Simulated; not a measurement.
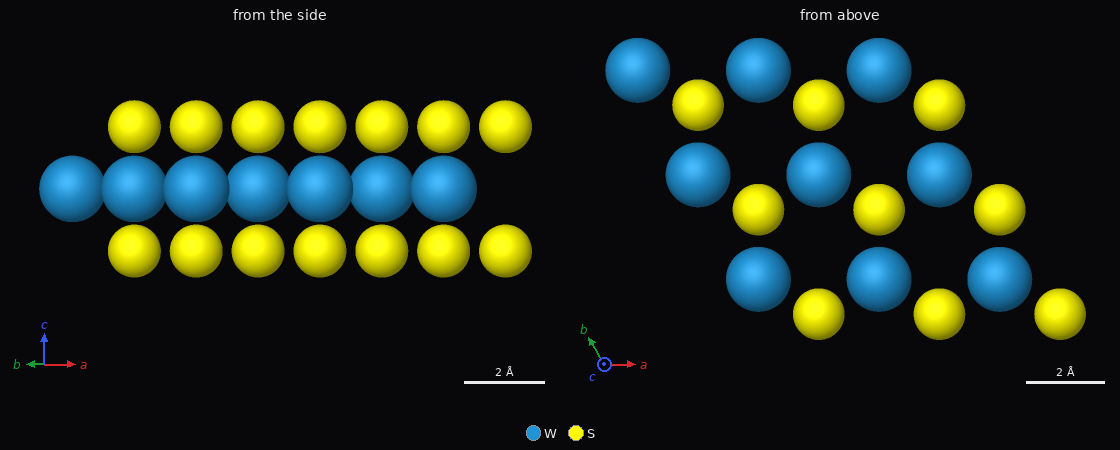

A spheres-only picture of a periodic sheet, seen from the side and from above. The surface normal points up in side views; the vacuum is left out. 3×3 cells are drawn in the plane, with atoms at the edges repeated.

The cell holds 1 W, 2 S.

> Give the termination of both faces.

The top face ends in S, the bottom face in S. The two faces are alike.

> How far apart are the outermost atoms along the normal?

About 3.1 Å from the lowest to the highest atom.

> Count the planes and say what each contains, starting at the top.

Three planes: S / W / S.

Origin of the cell: a structure listed in the Materials Project. The cell was then strained or its atoms displaced on purpose. A calculation with the program used it as input.

Timing: the PBEsol+D3(BJ) single point behind this (3 atoms in its input) needed 9.4 s of wall time on one thread of Arm Neoverse V1, with a peak memory of 0.36 GiB. The host was shared with other jobs. The program was a development build.
